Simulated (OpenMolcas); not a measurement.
## Run report: Mn²⁺, multiconfigurational calculation

- system: Mn²⁺, among 6 point charges of −1 e at 1.69 Å, tetragonal octahedron (D4h), axial distortion 1.09, whose field is part of the energies.
- method: state-averaged SS-CASPT2, IPEA shift 0.25, imaginary shift 0.1 hartree, closed shells 3s 3p correlated, active space 5 electrons in the shell 3d, basis ANO-RCC-VDZP, DKH2 scalar Hamiltonian, spin-orbit coupling by RASSI with atomic mean-field integrals (OpenMolcas)

## Summary

- outcome: converged
- energy of the lowest spin-free term: −1160.57810 hartree
- energy of the lowest spin-orbit level: −1160.57818 hartree
- CASPT2 correlation energy: −0.3101 hartree
- largest spread among components of a term: 0.0 cm⁻¹
- lowest reference weight: 0.931
- hardware: 1 CPU thread, shared host
- wall time: 4.2 s

## Notes

Caveats: point charges lack covalency, field too small at true ligand charges; small active space favours high spin, ground spin may be wrong.

## Input
```
&GATEWAY
Coord
1

Mn 0.0 0.0 0.0
Basis=ANO-RCC-VDZP
Group=XYZ
NoMove
AngMom=0.0 0.0 0.0
AMFI
XField
3 Angstrom 0
1.690000 0.000000 0.000000 -1.000000
0.000000 1.690000 0.000000 -1.000000
0.000000 0.000000 1.842100 -1.000000
&SEWARD
&RASSCF
FileOrb=start.orb
Symmetry=1
Spin=6
nActEl=5 0 0
Inactive=3 6
Ras2=5 0
CIRoot=1 1 1
SDav=1
CIMx=300
Iter=120 100
PrWF=0.3
OrbListing=Nothing
MaxOrb=0
>>> COPY $Project.JobIph JOB001
&RASSCF
FileOrb=start.orb
Symmetry=1
Spin=4
nActEl=5 0 0
Inactive=3 6
Ras2=5 0
CIRoot=24 24 1
SDav=24
CIMx=300
Iter=120 100
PrWF=0.3
OrbListing=Nothing
MaxOrb=0
>>> COPY $Project.JobIph JOB002
&RASSCF
FileOrb=start.orb
Symmetry=1
Spin=2
nActEl=5 0 0
Inactive=3 6
Ras2=5 0
CIRoot=75 75 1
SDav=75
CIMx=300
Iter=120 100
PrWF=0.3
OrbListing=Nothing
MaxOrb=0
>>> COPY $Project.JobIph JOB003
&RASSI
NrOfJobIphs=3 1 24 75
1
1 2 3 4 5 6 7 8 9 10 11 12 13 14 15 16 17 18 19 20 21 22 23 24
1 2 3 4 5 6 7 8 9 10 11 12 13 14 15 16 17 18 19 20 21 22 23 24 25 26 27
28 29 30 31 32 33 34 35 36 37 38 39 40 41 42 43 44 45 46 47 48 49 50 51
52 53 54 55 56 57 58 59 60 61 62 63 64 65 66 67 68 69 70 71 72 73 74 75
IphNames
JOB001
JOB002
JOB003
EJob
SpinOrbit
DIPRint=1.0
SOCoupling=1000.0
Subsets=2
Property=9
'ANGMOM' 1 'ANGMOM' 2 'ANGMOM' 3 'MLTPL  1' 1 'MLTPL  1' 2 'MLTPL  1' 3
'AMFI' 1 'AMFI' 2 'AMFI' 3
SOProperty=3
'ANGMOM' 1 'ANGMOM' 2 'ANGMOM' 3
>>> COPY JOB001 $Project.JobIph
&CASPT2
Multistate=1 1
Frozen=2 3
IPEA=0.25
Imaginary=0.1
MaxIter=60
WThr=0.0 0.3 0.05
PrWF=0.5
NoMix
>>> COPY JOB002 $Project.JobIph
&CASPT2
Multistate=24 1 2 3 4 5 6 7 8 9 10 11 12 13 14 15 16 17 18 19 20 21 22
23 24
NoMult
Frozen=2 3
IPEA=0.25
Imaginary=0.1
MaxIter=60
WThr=0.0 0.3 0.05
PrWF=0.5
NoMix
>>> COPY JOB003 $Project.JobIph
&CASPT2
Multistate=75 1 2 3 4 5 6 7 8 9 10 11 12 13 14 15 16 17 18 19 20 21 22
23 24 25 26 27 28 29 30 31 32 33 34 35 36 37 38 39 40 41 42 43 44 45 46
47 48 49 50 51 52 53 54 55 56 57 58 59 60 61 62 63 64 65 66 67 68 69 70
71 72 73 74 75
NoMult
Frozen=2 3
IPEA=0.25
Imaginary=0.1
MaxIter=60
WThr=0.0 0.3 0.05
PrWF=0.5
NoMix
```

The file start.orb holds starting orbitals from an earlier step. A driver script formed the levels outside the program, from RASSI's spin-orbit matrix and the CASPT2 energies (for multi-state variants, the effective Hamiltonian), averaged over the components of each term or state. The log and the time are those of the CASPT2 step.

Command:
```bash
OMP_NUM_THREADS=1 MOLCAS_MEM=1689 MOLCAS_PROJECT=a pymolcas a.inp > a.log  # once for each step of the input, in one work folder
```

## Output (extracts)
```
--- CASPT2 ---
Orbital specifications:
      -----------------------

      Symmetry species                           1   2
                                                ag  au
      Frozen orbitals                            2   3
      Inactive orbitals                          1   3
      Active orbitals                            5   0
      Secondary orbitals                         7  13
      Deleted orbitals                           0   0
      Number of basis functions                 15  19
Type of calculation                        SS-CASPT2
      Fock operator                              state-specific
      IPEA shift                                 0.25
      Real shift                                 0.00
      Imaginary shift                            0.10
      The input orbitals will be transformed to quasi-canonical
Reference energy:       -1160.2679647543
      E2 (Non-variational):      -0.3099946677
      Shift correction:          -0.0001416198
      E2 (Variational):          -0.3101362875
      Total energy:           -1160.5781010418
      Residual norm:              0.0000008410
      Reference weight:           0.94575
      Contributions to the CASPT2 correlation energy
      Active & Virtual Only:         -0.0692424773
      One Inactive Excited:          -0.1519777419
      Two Inactive Excited:          -0.0887744484
::    CASPT2 Root  1     Total energy:  -1160.57810104
--- CASPT2 ---
Orbital specifications:
      -----------------------

      Symmetry species                           1   2
                                                ag  au
      Frozen orbitals                            2   3
      Inactive orbitals                          1   3
      Active orbitals                            5   0
      Secondary orbitals                         7  13
      Deleted orbitals                           0   0
      Number of basis functions                 15  19
Type of calculation                        SS-CASPT2
      Fock operator                              state-specific
      IPEA shift                                 0.25
      Real shift                                 0.00
      Imaginary shift                            0.10
      The input orbitals will be transformed to quasi-canonical
Reference energy:       -1160.1413738452
      E2 (Non-variational):      -0.3232111111
      Shift correction:          -0.0001481548
      E2 (Variational):          -0.3233592660
      Total energy:           -1160.4647331111
      Residual norm:              0.0000001704
      Reference weight:           0.94352
      Contributions to the CASPT2 correlation energy
      Active & Virtual Only:         -0.0768082067
      One Inactive Excited:          -0.1538686915
      Two Inactive Excited:          -0.0925342129
Reference energy:       -1160.1396180560
      E2 (Non-variational):      -0.3236596884
      Shift correction:          -0.0001548681
      E2 (Variational):          -0.3238145565
      Total energy:           -1160.4634326125
      Residual norm:              0.0000002237
      Reference weight:           0.94310
      Contributions to the CASPT2 correlation energy
      Active & Virtual Only:         -0.0770082651
      One Inactive Excited:          -0.1544663885
      Two Inactive Excited:          -0.0921850348
::    CASPT2 Root  1     Total energy:  -1160.46473311
::    CASPT2 Root  2     Total energy:  -1160.46343261
::    CASPT2 Root  3     Total energy:  -1160.46343261
::    CASPT2 Root  4     Total energy:  -1160.45529984
::    CASPT2 Root  5     Total energy:  -1160.45529983
::    CASPT2 Root  6     Total energy:  -1160.45137203
::    CASPT2 Root  7     Total energy:  -1160.44970085
::    CASPT2 Root  8     Total energy:  -1160.44810837
::    CASPT2 Root  9     Total energy:  -1160.44680492
::    CASPT2 Root 10     Total energy:  -1160.43173040
::    CASPT2 Root 11     Total energy:  -1160.43173040
::    CASPT2 Root 12     Total energy:  -1160.42669472
::    CASPT2 Root 13     Total energy:  -1160.42340235
::    CASPT2 Root 14     Total energy:  -1160.41938891
::    CASPT2 Root 15     Total energy:  -1160.41395448
::    CASPT2 Root 16     Total energy:  -1160.41395448
::    CASPT2 Root 17     Total energy:  -1160.40842518
::    CASPT2 Root 18     Total energy:  -1160.36695705
::    CASPT2 Root 19     Total energy:  -1160.36695705
::    CASPT2 Root 20     Total energy:  -1160.36599740
::    CASPT2 Root 21     Total energy:  -1160.36002287
::    CASPT2 Root 22     Total energy:  -1160.35509844
::    CASPT2 Root 23     Total energy:  -1160.34280121
::    CASPT2 Root 24     Total energy:  -1160.34280119
--- CASPT2 ---
Orbital specifications:
      -----------------------

      Symmetry species                           1   2
                                                ag  au
      Frozen orbitals                            2   3
      Inactive orbitals                          1   3
      Active orbitals                            5   0
      Secondary orbitals                         7  13
      Deleted orbitals                           0   0
      Number of basis functions                 15  19
Type of calculation                        SS-CASPT2
      Fock operator                              state-specific
      IPEA shift                                 0.25
      Real shift                                 0.00
      Imaginary shift                            0.10
      The input orbitals will be transformed to quasi-canonical
Reference energy:       -1160.0885114128
      E2 (Non-variational):      -0.3267211090
      Shift correction:          -0.0001558322
      E2 (Variational):          -0.3268769411
      Total energy:           -1160.4153883540
      Residual norm:              0.0000002309
      Reference weight:           0.94304
      Contributions to the CASPT2 correlation energy
      Active & Virtual Only:         -0.0784379459
      One Inactive Excited:          -0.1579641402
      Two Inactive Excited:          -0.0903190228
Reference energy:       -1160.0858585904
      E2 (Non-variational):      -0.3262532412
      Shift correction:          -0.0001571058
      E2 (Variational):          -0.3264103470
      Total energy:           -1160.4122689374
      Residual norm:              0.0000003889
      Reference weight:           0.94300
      Contributions to the CASPT2 correlation energy
      Active & Virtual Only:         -0.0778126817
      One Inactive Excited:          -0.1589855018
      Two Inactive Excited:          -0.0894550578
::    CASPT2 Root  1     Total energy:  -1160.41538835
::    CASPT2 Root  2     Total energy:  -1160.41226894
::    CASPT2 Root  3     Total energy:  -1160.41226895
::    CASPT2 Root  4     Total energy:  -1160.40655647
::    CASPT2 Root  5     Total energy:  -1160.40166149
::    CASPT2 Root  6     Total energy:  -1160.40113976
::    CASPT2 Root  7     Total energy:  -1160.40113976
::    CASPT2 Root  8     Total energy:  -1160.40216280
::    CASPT2 Root  9     Total energy:  -1160.39848533
::    CASPT2 Root 10     Total energy:  -1160.39848533
::    CASPT2 Root 11     Total energy:  -1160.39562762
::    CASPT2 Root 12     Total energy:  -1160.39525997
::    CASPT2 Root 13     Total energy:  -1160.38802121
::    CASPT2 Root 14     Total energy:  -1160.38743585
::    CASPT2 Root 15     Total energy:  -1160.38767171
::    CASPT2 Root 16     Total energy:  -1160.38767171
::    CASPT2 Root 17     Total energy:  -1160.38801306
::    CASPT2 Root 18     Total energy:  -1160.38619361
::    CASPT2 Root 19     Total energy:  -1160.37971739
::    CASPT2 Root 20     Total energy:  -1160.37971739
::    CASPT2 Root 21     Total energy:  -1160.37493508
::    CASPT2 Root 22     Total energy:  -1160.36842409
::    CASPT2 Root 23     Total energy:  -1160.36842409
::    CASPT2 Root 24     Total energy:  -1160.35608982
::    CASPT2 Root 25     Total energy:  -1160.36034175
::    CASPT2 Root 26     Total energy:  -1160.35709372
::    CASPT2 Root 27     Total energy:  -1160.35598909
::    CASPT2 Root 28     Total energy:  -1160.35598909
::    CASPT2 Root 29     Total energy:  -1160.35713982
::    CASPT2 Root 30     Total energy:  -1160.35391442
```

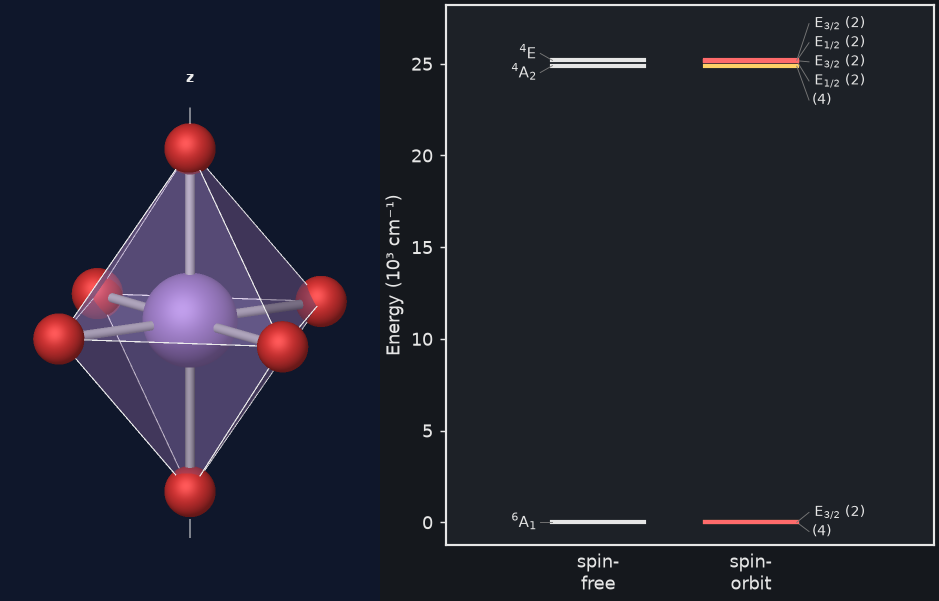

Mn²⁺ (3d⁵) among 6 point charges of −1 e at 1.69 Å, arranged as: tetragonal octahedron (D4h), axial distortion 1.09, with its levels. Labels give the representation in O, Td, D4 or D3 as the site allows (double group for half-integer spin) where it could be assigned and, in brackets, the degeneracy; spin-free states, where drawn, share the zero of the spin-orbit levels. The ground level is 4-fold degenerate, 100 % from states of spin multiplicity 6. The next level lies at 0.054 cm⁻¹ (E₃/₂). The lowest spin-free state is ⁶A₁, from the free-ion S term.
